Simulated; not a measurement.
Single-point calculation of InAs

InAs (8 atoms in the cell), computed with DFT PBE, scalar-relativistic, plane waves, PAW, no spin polarisation.

The structure derives from an entry of the Crystallography Open Database. It belongs to a series of runs on one base structure; here: all atoms moved at random, sigma 0.1 A a component, cell strained at random, sigma 0.03. Figures and captions count atoms from 1; the log counts them from 0 in places.

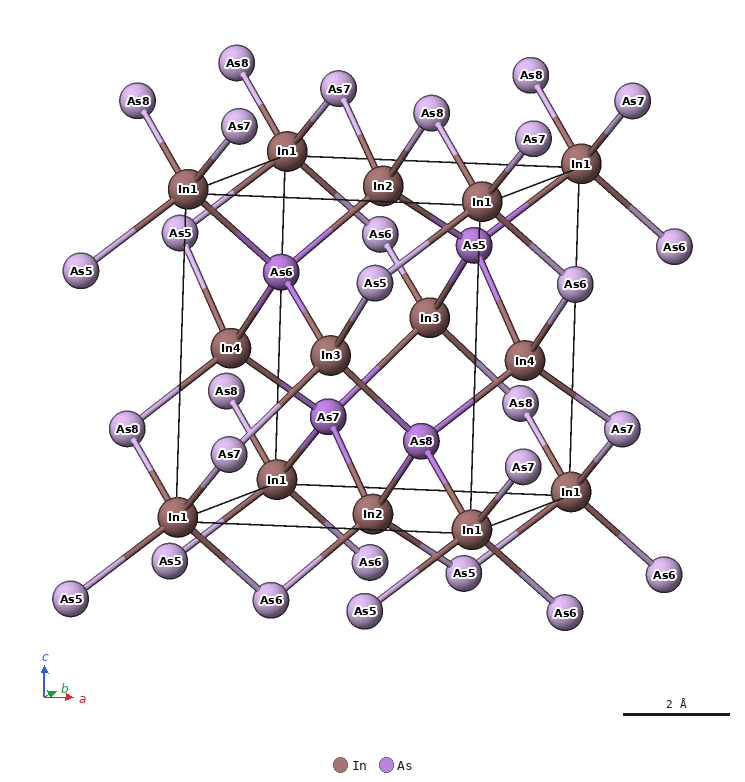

*The structure (ball-and-stick view of the cell of the calculation, seen slightly off an axis; neighbours outside the cell are drawn fainter; atoms are numbered from 1 in the order of the input).*

Near neighbours in the crystal (not all of them lie inside the picture): In has 4 As at 2.38 to 2.96 Å; As has 4 In at 2.38 to 2.96 Å.

## Input file
```yaml
crystal:
  lattice:
    - [5.8140607225, -0.0928943256, 0.0125610296]
    - [0.0928943256, -6.1542604098, -0.3187292203]
    - [-0.0125610296, -0.3187292203, -6.2320090319]
  atoms:
    - { symbol: In, position: [0.0049171547, 0.0045884804, 0.0119008872] }
    - { symbol: In, position: [0.5086094895, 0.4810209139, -0.0139693074] }
    - { symbol: In, position: [0.5015803222, 0.0189770556, 0.5223284009] }
    - { symbol: In, position: [0.0007899772, 0.504545853, 0.4697855402] }
    - { symbol: As, position: [0.7370940566, 0.7408190151, 0.7837900261] }
    - { symbol: As, position: [0.2500459722, 0.2440266757, 0.7410492095] }
    - { symbol: As, position: [0.2544271042, 0.7575366409, 0.2413791926] }
    - { symbol: As, position: [0.7425359234, 0.2484853654, 0.2437360509] }
basis:
  ecutwfc: 420
kpoints:
  mp_grid: { grid: [6, 6, 6] }
hamiltonian:
  xc: pbe
scf:
  occupations: { method: gaussian, width: 0.15 }
output:
  forces: true
  stress: true
  eigenvalues: true
```

Launch command:
```bash
dft run input.yaml --threads 2 --pin off --max-ram 5120MiB --backend cpu --events-out ev --progress --plain --runs-dir out
```

## Log
```
Engine: dft, x86_64-unknown-linux-gnu
Pseudopotentials: kind: paw
Pseudopotential: In, paw, valence charge 13, recommended cutoff 420 eV (normal), In.paw
Pseudopotential: As, paw, valence charge 15, recommended cutoff 420 eV (normal), As.paw
Functional definition: PBE
  parameter kappa = 0.804
  parameter beta = 0.06672455060314922
  exchange = pbe_x(kappa = kappa, mu = beta*pi^2/3)
  correlation = pbe_c(beta = beta)
Crystal: 8 atoms, lattice volume = 222.343 Å³
Basis set: ecut = 420 eV, 4333 PW (Γ), exchange–correlation on 80×90×90 points (8 copies of the dense FFT grid, shifted against one another)
Bands: 68, of which v1, the nominal top of the filled ones, is band 56 counted from 1 (55 counted from 0)
Symmetry: 1 space group operations
Space group: P1 (ITA 1), of the structure as read, at distance tolerance 6.1e-5 Å
k-points: 112 of 216 (time reversal used)
Non-local potential: In, projectors of the file, l = 0: 2, l = 1: 2, l = 2: 2, l = 3: 2
Non-local potential: As, projectors of the file, l = 0: 2, l = 1: 2, l = 2: 3, l = 3: 1
PAW form: soft (Blöchl's): semilocal exchange-correlation on the pseudo side does not see the compensation charge
PAW one-centre angular grid: In, 590 points (default); XC on 64 Gauss nodes
PAW one-centre angular grid: As, 590 points (default); XC on 64 Gauss nodes
Initial density: superposition of atomic densities (neutral atoms: chi_scale 0, normalization atom), corrected by the library's trained network
Initial wavefunctions: pseudopotential atomic-orbital guess
Functional: x = pbe(κ = 0.804, μ = 0.2195149727645171), c = pbe(β = 0.06672455060314922)
SCF iter   1: F=—  HF=-41816.387188 eV  |F-HF|=—  |Δ(HF+E_count)|=         —  Δρ=1.99e-3  dr2=1.69e-2  ethr=1.77e-3  ⟨swp⟩=6.8  Hψ=31113  notcnv=0
preconditioner: auto → Resta (q_TF=auto, 2.434 Å⁻¹)  ε∞=3.3  [insulator: Δε(μ)=0.203 eV  Ē_g=13.987 eV  σ=0.150 eV  W_gap=0.62  n_scr=60 (ndim 8)  ℏωp=21.1 eV  f_vac=0.098  D(μ)=0.09/eV (n_scr^D=0)  ε∞_Penn≈3.3]
SCF iter   2: F=—  HF=-41816.382275 eV  |F-HF|=—  |Δ(HF+E_count)|=   4.91e-3  Δρ=8.88e-4  dr2=3.38e-3  ethr=1.51e-5  ⟨swp⟩=2.0  Hψ=9739  notcnv=0
SCF iter   3: F=—  HF=-41816.381974 eV  |F-HF|=—  |Δ(HF+E_count)|=   3.01e-4  Δρ=2.44e-4  dr2=2.12e-4  ethr=3.02e-6  ⟨swp⟩=2.0  Hψ=8712  notcnv=0
automatic band count: iteration 3 solves 66 bands in place of 68: the levels show a gap, and the empty bands left out lie too high to hold charge; the band table lists the bands solved (type scf.n_extra_bands for more)
SCF iter   4: F=—  HF=-41816.382117 eV  |F-HF|=—  |Δ(HF+E_count)|=   1.43e-4  Δρ=9.65e-5  dr2=3.79e-5  ethr=1.89e-7  ⟨swp⟩=2.0  Hψ=13208  notcnv=0
SCF iter   5: F=—  HF=-41816.382055 eV  |F-HF|=—  |Δ(HF+E_count)|=   6.25e-5  Δρ=4.56e-5  dr2=7.30e-6  ethr=3.38e-8  ⟨swp⟩=2.0  Hψ=13208  notcnv=0
SCF iter   6: F=—  HF=-41816.382067 eV  |F-HF|=—  |Δ(HF+E_count)|=   1.26e-5  Δρ=1.08e-5  dr2=3.11e-7  ethr=6.52e-9  ⟨swp⟩=2.0  Hψ=13209  notcnv=0
SCF iter   7: F=—  HF=-41816.382068 eV  |F-HF|=—  |Δ(HF+E_count)|=   7.83e-7  Δρ=4.41e-6  dr2=9.35e-8  ethr=8.93e-11  ⟨swp⟩=9.0  Hψ=32458  notcnv=0
SCF iter   8: F=-41816.382068 eV  HF=-41816.382068 eV  |F-HF|=9.10e-9  |Δ(HF+E_count)|=  7.28e-10  Δρ=1.30e-6  dr2=4.70e-9  ethr=8.35e-11  ⟨swp⟩=4.0  Hψ=26760  notcnv=0
SCF 1 converged in 8 iterations: F = -41816.382068 eV  dr2 = 4.70e-9
  greatest PAW one-centre occupation: 0.999 electrons in one spin orbital (limit 2), on the As atom at site 6 (counted from 0), in its partial waves of l = 2
```

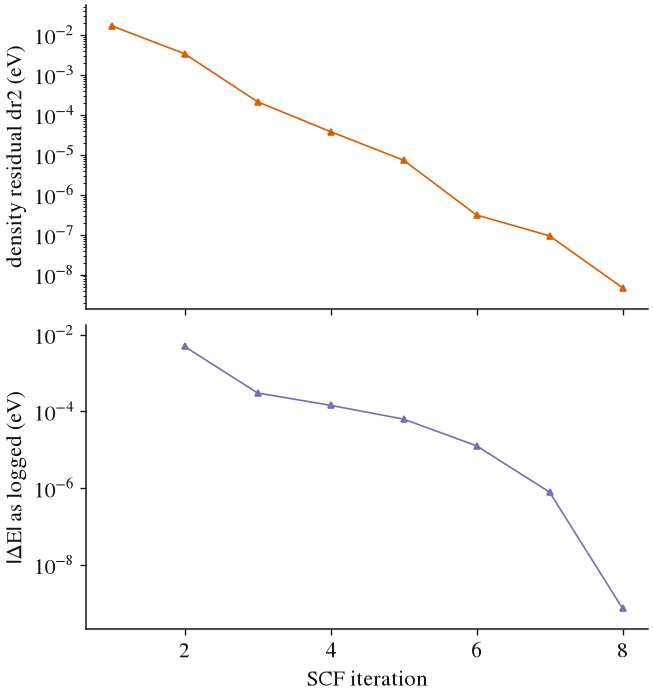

*Convergence of the self-consistent field: density residual dr2 and size of the energy change against the SCF iteration.*

The residual falls at every step.

```
SCF converged after 8 iterations
Free energy (F): -41816.382068 eV
Harris-Foulkes:  -41816.382068 eV  (|F-HF|=9.10e-9)
Internal energy: -41816.381093 eV  (E = F + TS)
E sigma→0 (E₀):  -41816.381580 eV
Entropy (-TS):   -0.000975 eV (-0.122 meV/atom)
Fermi energy:    7.957947 eV
--- Per-component energies (eV) ---
  E_band       = -1257.970490
  E_kinetic    = 1390.379658
  E_local      = -13238.433398  (includes V_loc(G=0)·N_el)
  E_nonlocal   = -1213.375310
  E_hartree    = 6403.509956
  E_xc         = -1179.836186
  E_vxc        = -716.622558  (∫ρ·V_xc dr)
  E_paw        = -23961.610191  (= ΣΔE_a)
  E_vpaw       = -286.938555  (= ΣTr[D̂ρ^β])
  E_aug_tail   = 0.000135  (compensation charges beyond the density's cutoff)
  E_ewald      = -10017.015756
  E_smearing   = -0.000975  (= −TS)
  E_closure    = 0.000000  (closes the sum)
  Σ components = -41816.382068   (vs F -41816.382068, Δ=0.00e0)
--- Forces (eV/Å), atoms counted from 1 ---
  atom   1  In    -1.28142175    -0.27014352     0.95014426
  atom   2  In    -2.59616177     0.10790465    -0.26198310
  atom   3  In     0.04265975     1.39315249     0.77530137
  atom   4  In    -0.91197721    -0.12846115    -0.82457719
  atom   5  As     2.16996202    -1.34597319     1.88008514
  atom   6  As    -0.54038549    -0.95853403    -0.59121458
  atom   7  As     1.91475855     0.58624650    -0.82208843
  atom   8  As     1.20256702     0.61580973    -1.10566784
  max |Σ_I F_I| component: 1.47e-6 eV/Å
--- Stress (GPa, compression-positive) ---
        6.828885       1.453458       0.364784
        1.453458       5.941408      -7.028488
        0.364784      -7.028488       4.671505
  P = ⅓ Tr σ = 5.8139 GPa (58.139 kbar)
--- Band table (eV; the first three rows and the last of 112) ---
  k-point 0: bands = ["-27.3588", "-27.3516", "-27.3463", "-27.3419", "-27.3350", "-27.3019", "-27.2947", "-27.2858", "-27.2777", "-27.2728", "-27.0975", "-27.0894", "-27.0821", "-27.0816", "-27.0728", "-27.0666", "-27.0565", "-27.0551", "-27.0537", "-27.0519", "-7.0185", "-6.9409", "-6.9074", "-6.7437", "-6.7111", "-6.6922", "-6.6723", "-6.6602", "-6.6399", "-6.6189", "-6.5929", "-6.5876", "-6.5810", "-6.5647", "-6.5450", "-6.5407", "-6.5373", "-6.5201", "-6.4939", "-6.4725", "-4.1034", "-2.2398", "-2.1101", "-1.9870", "1.7362", "1.8704", "2.2933", "4.9196", "5.4622", "5.4886", "5.5756", "5.6591", "5.8520", "7.3190", "7.6597", "7.7294", "8.0152", "8.8036", "9.2719", "9.5070", "9.7403", "10.0153", "10.2592", "11.1454", "11.8467", "12.5596"]
  k-point 1: bands = ["-27.3588", "-27.3516", "-27.3463", "-27.3419", "-27.3350", "-27.3019", "-27.2947", "-27.2858", "-27.2777", "-27.2728", "-27.0975", "-27.0894", "-27.0821", "-27.0816", "-27.0728", "-27.0666", "-27.0565", "-27.0551", "-27.0537", "-27.0519", "-7.0166", "-6.9352", "-6.9012", "-6.7553", "-6.7073", "-6.6895", "-6.6717", "-6.6590", "-6.6401", "-6.6222", "-6.5977", "-6.5867", "-6.5798", "-6.5646", "-6.5472", "-6.5421", "-6.5408", "-6.5218", "-6.4949", "-6.4731", "-4.0156", "-2.4181", "-2.0961", "-2.0056", "1.8500", "2.0826", "2.3507", "4.8731", "5.2706", "5.3640", "5.4597", "5.6071", "5.9348", "6.4059", "7.3982", "7.6919", "8.7591", "9.0689", "9.5449", "9.8103", "10.0862", "10.2915", "10.5438", "11.2095", "12.1416", "12.5139"]
  k-point 2: bands = ["-27.3588", "-27.3516", "-27.3463", "-27.3419", "-27.3350", "-27.3019", "-27.2947", "-27.2858", "-27.2777", "-27.2728", "-27.0975", "-27.0894", "-27.0821", "-27.0816", "-27.0728", "-27.0666", "-27.0565", "-27.0550", "-27.0537", "-27.0519", "-7.0127", "-6.9233", "-6.8848", "-6.7818", "-6.6992", "-6.6844", "-6.6701", "-6.6563", "-6.6439", "-6.6266", "-6.6057", "-6.5885", "-6.5754", "-6.5628", "-6.5541", "-6.5488", "-6.5446", "-6.5247", "-6.4967", "-6.4745", "-3.7653", "-2.8472", "-2.0764", "-2.0051", "1.9777", "2.2970", "2.9390", "4.7972", "4.8661", "4.9630", "5.0986", "5.4367", "5.8673", "6.2032", "6.8772", "7.2106", "9.5870", "9.7852", "10.0742", "10.5261", "10.7275", "10.8883", "11.1587", "11.4958", "12.7376", "13.0055"]
  k-point 111: bands = ["-27.3588", "-27.3516", "-27.3463", "-27.3419", "-27.3350", "-27.3019", "-27.2947", "-27.2858", "-27.2777", "-27.2728", "-27.0975", "-27.0894", "-27.0821", "-27.0816", "-27.0728", "-27.0666", "-27.0565", "-27.0550", "-27.0537", "-27.0519", "-7.0073", "-6.9076", "-6.8629", "-6.8284", "-6.6941", "-6.6906", "-6.6770", "-6.6624", "-6.6579", "-6.6381", "-6.6203", "-6.5991", "-6.5872", "-6.5591", "-6.5486", "-6.5442", "-6.5303", "-6.5188", "-6.4945", "-6.4709", "-2.9762", "-2.8323", "-2.4245", "-2.3354", "1.7392", "1.8722", "2.2515", "2.3118", "6.3274", "6.4336", "6.5705", "6.6889", "6.7337", "6.9103", "7.2582", "7.4796", "8.2837", "8.5541", "8.9051", "9.0436", "11.4734", "11.7478", "12.1963", "12.4325", "12.7874", "12.9076"]
```

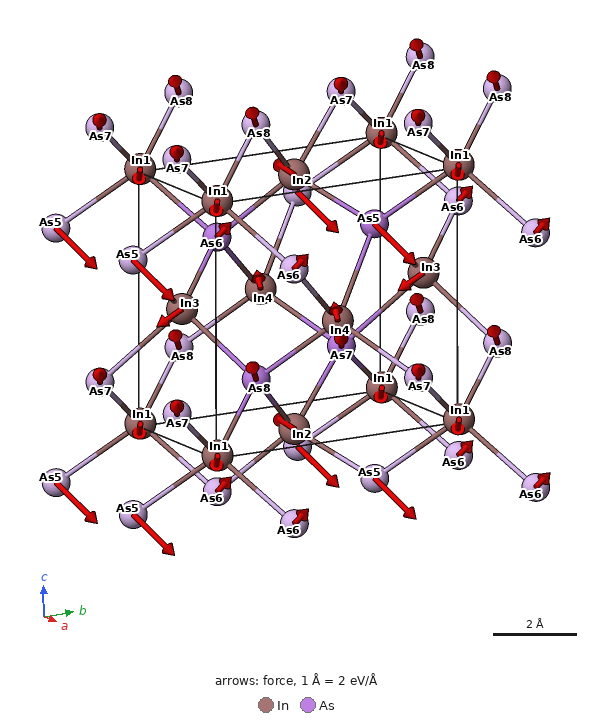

*Forces on the atoms as red arrows (ball-and-stick view of the cell of the calculation, seen slightly off an axis; neighbours outside the cell are drawn fainter; atoms are numbered from 1 in the order of the input).*

The largest act on As5 (3.17 eV/Å); In2 (2.61 eV/Å); As7 (2.16 eV/Å); As8 (1.75 eV/Å), among others. The geometry is not a stationary point of this energy.

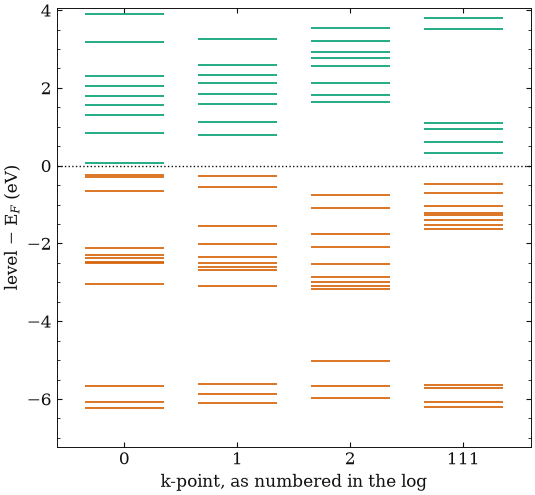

*Kohn–Sham levels near the Fermi level (dotted) at the few k-points that the log prints; levels within 0.02 eV of each other stand side by side.*

Among these points the highest filled and lowest empty levels are 0.29 eV apart; the gap on the full mesh, 0.21 eV, has an edge at a point that isn't printed.

## Summary

| quantity | value |
| --- | --- |
| outcome | converged |
| space group (tolerance 0.01 Å) | P1 (1) |
| electrons treated | 112 |
| free energy | −41816.3821 eV |
| Fermi energy | 7.958 eV |
| gap on the k-point mesh | 0.21 eV |
| pressure | 5.81 GPa |
| largest force (length of the vector) | 3.171 eV/Å |
| hardware | 2 threads of AMD EPYC (Zen 3), 32 GiB of memory available, shared host |
| wall time | 1.7 min (CPU time 3.4 min) |
| peak memory | 1.3 GiB |

## Remarks

The cell is under a pressure of 5.8 GPa at this level, so it is not at its equilibrium volume.
